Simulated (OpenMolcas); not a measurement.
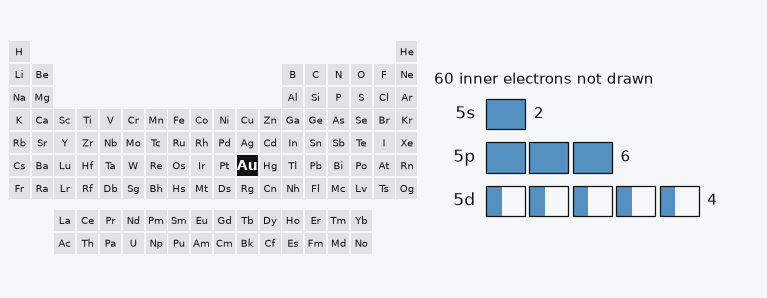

Fig. 1: Left, the place of gold in the periodic table; right, the outer shells of the leading configuration of the lowest level: a box for each of the 2l + 1 orbitals, shaded by the share of the shell that is filled, with the electron count at the right.

# Run report: Au⁷⁺, multiconfigurational calculation

Au⁷⁺. Computed at this level: state-averaged SS-CASPT2, IPEA shift 0.35, imaginary shift 0.2 hartree, closed shells 4f 5s 5p correlated, active space 4 electrons in the shell 5d, basis ANO-R1, X2C scalar Hamiltonian, spin-orbit coupling by RASSI with atomic mean-field integrals (OpenMolcas).

### Input file
```
&GATEWAY
Coord
1

Au 0.0 0.0 0.0
Basis=ANO-R1
Group=XYZ
NoMove
AngMom=0.0 0.0 0.0
AMFI
&SEWARD
&RASSCF
FileOrb=start.orb
Symmetry=1
Spin=5
nActEl=4 0 0
Inactive=15 19
Ras2=5 0
CIRoot=5 5 1
SDav=5
CIMx=300
Iter=120 100
PrWF=0.3
OrbListing=Nothing
MaxOrb=0
Atom
>>> COPY $Project.JobIph JOB001
&RASSCF
FileOrb=start.orb
Symmetry=1
Spin=3
nActEl=4 0 0
Inactive=15 19
Ras2=5 0
CIRoot=45 45 1
SDav=45
CIMx=300
Iter=120 100
PrWF=0.3
OrbListing=Nothing
MaxOrb=0
Atom
CIOnly
>>> COPY $Project.JobIph JOB002
&RASSCF
FileOrb=start.orb
Symmetry=1
Spin=1
nActEl=4 0 0
Inactive=15 19
Ras2=5 0
CIRoot=50 50 1
SDav=50
CIMx=300
Iter=120 100
PrWF=0.3
OrbListing=Nothing
MaxOrb=0
Atom
CIOnly
>>> COPY $Project.JobIph JOB003
&RASSI
NrOfJobIphs=3 5 45 44
1 2 3 4 5
1 2 3 4 5 6 7 8 9 10 11 12 13 14 15 16 17 18 19 20 21 22 23 24 25 26 27
28 29 30 31 32 33 34 35 36 37 38 39 40 41 42 43 44 45
1 2 3 4 5 6 7 8 9 10 11 12 13 14 15 16 17 18 19 20 21 22 23 24 25 26 27
28 29 30 31 32 33 34 35 36 37 38 39 40 41 42 43 44
IphNames
JOB001
JOB002
JOB003
EJob
SpinOrbit
DIPRint=1.0
SOCoupling=1000.0
Subsets=2
MEES
Property=10
'ANGMOM' 1 'ANGMOM' 2 'ANGMOM' 3 'MLTPL  1' 1 'MLTPL  1' 2 'MLTPL  1' 3
'AMFI' 1 'AMFI' 2 'AMFI' 3 'MLTPL  2' 6
SOProperty=3
'ANGMOM' 1 'ANGMOM' 2 'ANGMOM' 3
>>> COPY JOB001 $Project.JobIph
&CASPT2
Multistate=5 1 2 3 4 5
Frozen=14 9
IPEA=0.35
Imaginary=0.2
MaxIter=60
WThr=0.0 0.3 0.05
PrWF=0.5
NoMix
>>> COPY JOB002 $Project.JobIph
&CASPT2
Multistate=45 1 2 3 4 5 6 7 8 9 10 11 12 13 14 15 16 17 18 19 20 21 22
23 24 25 26 27 28 29 30 31 32 33 34 35 36 37 38 39 40 41 42 43 44 45
Frozen=14 9
IPEA=0.35
Imaginary=0.2
MaxIter=60
WThr=0.0 0.3 0.05
PrWF=0.5
NoMix
>>> COPY JOB003 $Project.JobIph
&CASPT2
Multistate=44 1 2 3 4 5 6 7 8 9 10 11 12 13 14 15 16 17 18 19 20 21 22
23 24 25 26 27 28 29 30 31 32 33 34 35 36 37 38 39 40 41 42 43 44
Frozen=14 9
IPEA=0.35
Imaginary=0.2
MaxIter=60
WThr=0.0 0.3 0.05
PrWF=0.5
NoMix
```

The file start.orb holds starting orbitals from an earlier step. A driver script formed the levels outside the program, from RASSI's spin-orbit matrix and the CASPT2 energies (for multi-state variants, the effective Hamiltonian), averaged over the components of each term or state. The log and the time are those of the CASPT2 step.

Run as:
```bash
OMP_NUM_THREADS=1 MOLCAS_MEM=2252 MOLCAS_PROJECT=a pymolcas a.inp > a.log  # once for each step of the input, in one work folder
```

### Output (extracts)
```
--- CASPT2 ---
Orbital specifications:
      -----------------------

      Symmetry species                           1   2
                                                ag  au
      Frozen orbitals                           14   9
      Inactive orbitals                          1  10
      Active orbitals                            5   0
      Secondary orbitals                         7  10
      Deleted orbitals                           0   0
      Number of basis functions                 27  29
Type of calculation                        MS-CASPT2
      Fock operator                              state-specific
      IPEA shift                                 0.35
      Real shift                                 0.00
      Imaginary shift                            0.20
      The input orbitals will be transformed to quasi-canonical
Reference energy:      -18996.7729563460
      E2 (Non-variational):      -0.1957917333
      Shift correction:          -0.0001906783
      E2 (Variational):          -0.1959824116
      Total energy:          -18996.9689387576
      Residual norm:              0.0000004774
      Reference weight:           0.97150
      Contributions to the CASPT2 correlation energy
      Active & Virtual Only:         -0.0202500510
      One Inactive Excited:          -0.0890094145
      Two Inactive Excited:          -0.0865322677
Reference energy:      -18996.7729563460
      E2 (Non-variational):      -0.1958010628
      Shift correction:          -0.0001907181
      E2 (Variational):          -0.1959917809
      Total energy:          -18996.9689481270
      Residual norm:              0.0000004809
      Reference weight:           0.97150
      Contributions to the CASPT2 correlation energy
      Active & Virtual Only:         -0.0202500727
      One Inactive Excited:          -0.0890188319
      Two Inactive Excited:          -0.0865321582
::    CASPT2 Root  1     Total energy: -18996.96893876
::    CASPT2 Root  2     Total energy: -18996.96894813
::    CASPT2 Root  3     Total energy: -18996.96895700
::    CASPT2 Root  4     Total energy: -18996.96899317
::    CASPT2 Root  5     Total energy: -18996.96895685
::    MS-CASPT2 Root  1     Total energy: -18996.96899431
::    MS-CASPT2 Root  2     Total energy: -18996.96896681
::    MS-CASPT2 Root  3     Total energy: -18996.96895558
::    MS-CASPT2 Root  4     Total energy: -18996.96895401
::    MS-CASPT2 Root  5     Total energy: -18996.96892319
--- CASPT2 ---
Orbital specifications:
      -----------------------

      Symmetry species                           1   2
                                                ag  au
      Frozen orbitals                           14   9
      Inactive orbitals                          1  10
      Active orbitals                            5   0
      Secondary orbitals                         7  10
      Deleted orbitals                           0   0
      Number of basis functions                 27  29
Type of calculation                        MS-CASPT2
      Fock operator                              state-specific
      IPEA shift                                 0.35
      Real shift                                 0.00
      Imaginary shift                            0.20
      The input orbitals will be transformed to quasi-canonical
Reference energy:      -18996.6717872992
      E2 (Non-variational):      -0.1970088778
      Shift correction:          -0.0001990942
      E2 (Variational):          -0.1972079720
      Total energy:          -18996.8689952712
      Residual norm:              0.0000004810
      Reference weight:           0.97099
      Contributions to the CASPT2 correlation energy
      Active & Virtual Only:         -0.0185582543
      One Inactive Excited:          -0.0948796123
      Two Inactive Excited:          -0.0835710112
Reference energy:      -18996.6717872992
      E2 (Non-variational):      -0.1970187633
      Shift correction:          -0.0001987572
      E2 (Variational):          -0.1972175205
      Total energy:          -18996.8690048197
      Residual norm:              0.0000004790
      Reference weight:           0.97099
      Contributions to the CASPT2 correlation energy
      Active & Virtual Only:         -0.0185453251
      One Inactive Excited:          -0.0948704292
      Two Inactive Excited:          -0.0836030091
::    CASPT2 Root  1     Total energy: -18996.86899527
::    CASPT2 Root  2     Total energy: -18996.86900482
::    CASPT2 Root  3     Total energy: -18996.86900975
::    CASPT2 Root  4     Total energy: -18996.86908108
::    CASPT2 Root  5     Total energy: -18996.86899916
::    CASPT2 Root  6     Total energy: -18996.86921771
::    CASPT2 Root  7     Total energy: -18996.86910544
::    CASPT2 Root  8     Total energy: -18996.86914150
::    CASPT2 Root  9     Total energy: -18996.86909642
::    CASPT2 Root 10     Total energy: -18996.86905247
::    CASPT2 Root 11     Total energy: -18996.86906468
::    CASPT2 Root 12     Total energy: -18996.86587213
::    CASPT2 Root 13     Total energy: -18996.86589439
::    CASPT2 Root 14     Total energy: -18996.86588393
::    CASPT2 Root 15     Total energy: -18996.86072791
::    CASPT2 Root 16     Total energy: -18996.86078861
::    CASPT2 Root 17     Total energy: -18996.86070613
::    CASPT2 Root 18     Total energy: -18996.86063930
::    CASPT2 Root 19     Total energy: -18996.86074051
::    CASPT2 Root 20     Total energy: -18996.86065893
::    CASPT2 Root 21     Total energy: -18996.86093891
::    CASPT2 Root 22     Total energy: -18996.84988606
::    CASPT2 Root 23     Total energy: -18996.84983784
::    CASPT2 Root 24     Total energy: -18996.85012658
::    CASPT2 Root 25     Total energy: -18996.84990950
::    CASPT2 Root 26     Total energy: -18996.84981270
::    CASPT2 Root 27     Total energy: -18996.84980340
::    CASPT2 Root 28     Total energy: -18996.84983529
::    CASPT2 Root 29     Total energy: -18996.84995312
::    CASPT2 Root 30     Total energy: -18996.84987751
--- CASPT2 ---
Orbital specifications:
      -----------------------

      Symmetry species                           1   2
                                                ag  au
      Frozen orbitals                           14   9
      Inactive orbitals                          1  10
      Active orbitals                            5   0
      Secondary orbitals                         7  10
      Deleted orbitals                           0   0
      Number of basis functions                 27  29
Type of calculation                        MS-CASPT2
      Fock operator                              state-specific
      IPEA shift                                 0.35
      Real shift                                 0.00
      Imaginary shift                            0.20
      The input orbitals will be transformed to quasi-canonical
Reference energy:      -18996.6212027758
      E2 (Non-variational):      -0.1981939302
      Shift correction:          -0.0002026695
      E2 (Variational):          -0.1983965997
      Total energy:          -18996.8195993755
      Residual norm:              0.0000004863
      Reference weight:           0.97064
      Contributions to the CASPT2 correlation energy
      Active & Virtual Only:         -0.0176349928
      One Inactive Excited:          -0.0986641510
      Two Inactive Excited:          -0.0818947864
Reference energy:      -18996.6212027758
      E2 (Non-variational):      -0.1981847451
      Shift correction:          -0.0002027495
      E2 (Variational):          -0.1983874946
      Total energy:          -18996.8195902705
      Residual norm:              0.0000004831
      Reference weight:           0.97063
      Contributions to the CASPT2 correlation energy
      Active & Virtual Only:         -0.0176065704
      One Inactive Excited:          -0.0986658280
      Two Inactive Excited:          -0.0819123467
::    CASPT2 Root  1     Total energy: -18996.81959938
::    CASPT2 Root  2     Total energy: -18996.81959027
::    CASPT2 Root  3     Total energy: -18996.81955805
::    CASPT2 Root  4     Total energy: -18996.81953682
::    CASPT2 Root  5     Total energy: -18996.81952635
::    CASPT2 Root  6     Total energy: -18996.81944424
::    CASPT2 Root  7     Total energy: -18996.81997985
::    CASPT2 Root  8     Total energy: -18996.81961004
::    CASPT2 Root  9     Total energy: -18996.81958376
::    CASPT2 Root 10     Total energy: -18996.81952807
::    CASPT2 Root 11     Total energy: -18996.81978210
::    CASPT2 Root 12     Total energy: -18996.81967720
::    CASPT2 Root 13     Total energy: -18996.81964498
::    CASPT2 Root 14     Total energy: -18996.81819010
::    CASPT2 Root 15     Total energy: -18996.81868038
::    CASPT2 Root 16     Total energy: -18996.81870551
::    CASPT2 Root 17     Total energy: -18996.81880857
::    CASPT2 Root 18     Total energy: -18996.81837330
::    CASPT2 Root 19     Total energy: -18996.81897097
::    CASPT2 Root 20     Total energy: -18996.81788638
::    CASPT2 Root 21     Total energy: -18996.81830836
::    CASPT2 Root 22     Total energy: -18996.81859379
::    CASPT2 Root 23     Total energy: -18996.80226755
::    CASPT2 Root 24     Total energy: -18996.78669297
::    CASPT2 Root 25     Total energy: -18996.78663081
::    CASPT2 Root 26     Total energy: -18996.78640572
::    CASPT2 Root 27     Total energy: -18996.78663253
::    CASPT2 Root 28     Total energy: -18996.78656256
::    CASPT2 Root 29     Total energy: -18996.76115498
::    CASPT2 Root 30     Total energy: -18996.76119796
```

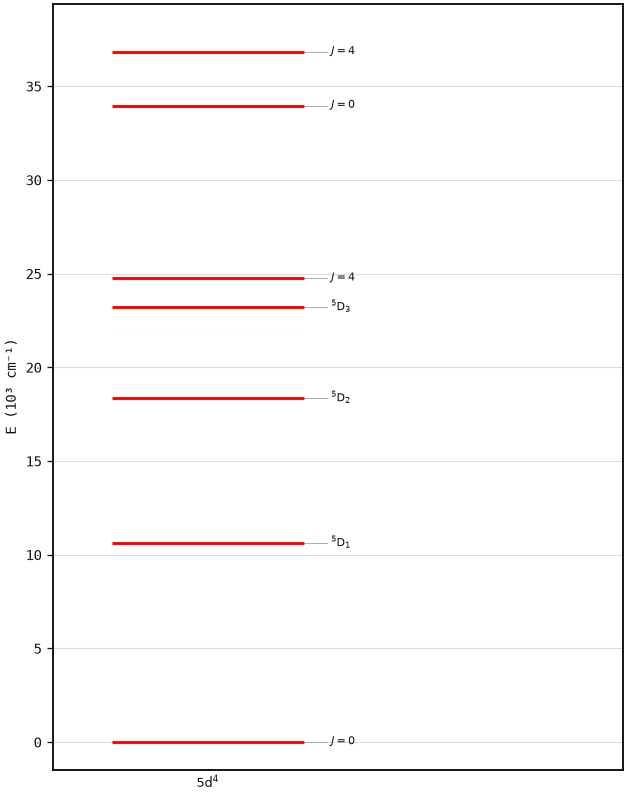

Fig. 2: Level diagram of Au⁷⁺ (gold, Z = 79). The lowest level is 5d⁴ J = 0 (even, mixed, level 1). The first excited level, 5d⁴ ⁵D₁, lies at 10,600 cm⁻¹. All levels drawn have even parity, so no electric dipole line joins them. The leading LS term holds 61 % of a level on average, 51 % of the ground level. Spin-orbit coupling puts the ground level 30,000 cm⁻¹ below the lowest spin-free term.

| Configuration | Level | E (cm⁻¹) | LS purity (%) |
| --- | --- | --- | --- |
| 5d⁴ | J = 0 (even, mixed) | 0 | 51 |
| 5d⁴ | ⁵D₁ | 10,640 | 78 |
| 5d⁴ | ⁵D₂ | 18,370 | 85 |
| 5d⁴ | ⁵D₃ | 23,230 | 75 |
| 5d⁴ | J = 4 (even, mixed) | 24,730 | 42 |
| 5d⁴ | J = 0 (even, mixed) | 33,960 | 46 |
| 5d⁴ | J = 4 (even, mixed) | 36,820 | 48 |

### Key numbers

- outcome: converged; degenerate states are split by up to 238 cm⁻¹
- lowest level: 5d⁴ J = 0 (even, mixed, level 1)
- first excited level: 5d⁴ ⁵D₁, 10,635 cm⁻¹
- energy of the lowest spin-free term: −18996.96896 hartree
- energy of the lowest spin-orbit level: −18997.10556 hartree
- CASPT2 correlation energy: −0.1960 hartree
- largest spread among components of a term: 238.0 cm⁻¹
- lowest reference weight: 0.966
- hardware: 1 thread of Arm Neoverse V1, 24 GiB of memory available, shared host
- wall time: 17 s

### Remarks

The components of ¹G, which symmetry makes degenerate, are split by 238 cm⁻¹ in CASPT2, and those of 7 more by over 50 cm⁻¹. This is an artefact; the levels of such states rest on averages and are uncertain by about as much. The run is of multi-state type; this report uses its single-state energies. Caveats: small basis contracted for the neutral atom, rough for a high charge; only configurations of the active space are included.
